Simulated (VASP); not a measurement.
# Structure of NbP

NbP (space group I4₁md, No. 109); a = 3.344 Å and c = 11.420 Å. The picture shows the structure after relaxing cell and atoms with PBE in VASP.

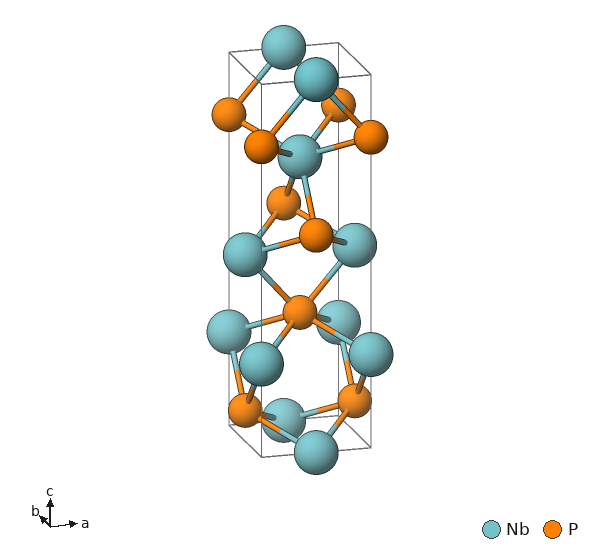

The picture shows more atoms than one cell owns: a corner is shared by eight cells, an edge by four and a face by two. That gives:

| element | place | drawn | share of each | atoms |
| --- | --- | --- | --- | --- |
| Nb | on an edge | 8 | 1/4 | 2 |
| Nb | on a face | 2 | 1/2 | 1 |
| Nb | inside | 1 | 1 | 1 |
| P | on an edge | 4 | 1/4 | 1 |
| P | on a face | 4 | 1/2 | 2 |
| P | inside | 1 | 1 | 1 |

So the cell holds 4 Nb and 4 P, which is four formula units of NbP.

Its volume is 127.72 Å³ and the atoms in it weigh 495.52 u, so the density is 495.52 × 1.6605 / 127.72 = 6.44 g/cm³.

The run (VASP, cell relaxation, PBE, NbP, 4 atoms, k-mesh 14×14×14, cutoff 450 eV) took 19 min on 4 MPI ranks of AMD EPYC 7R43 (Zen 3), shared host.
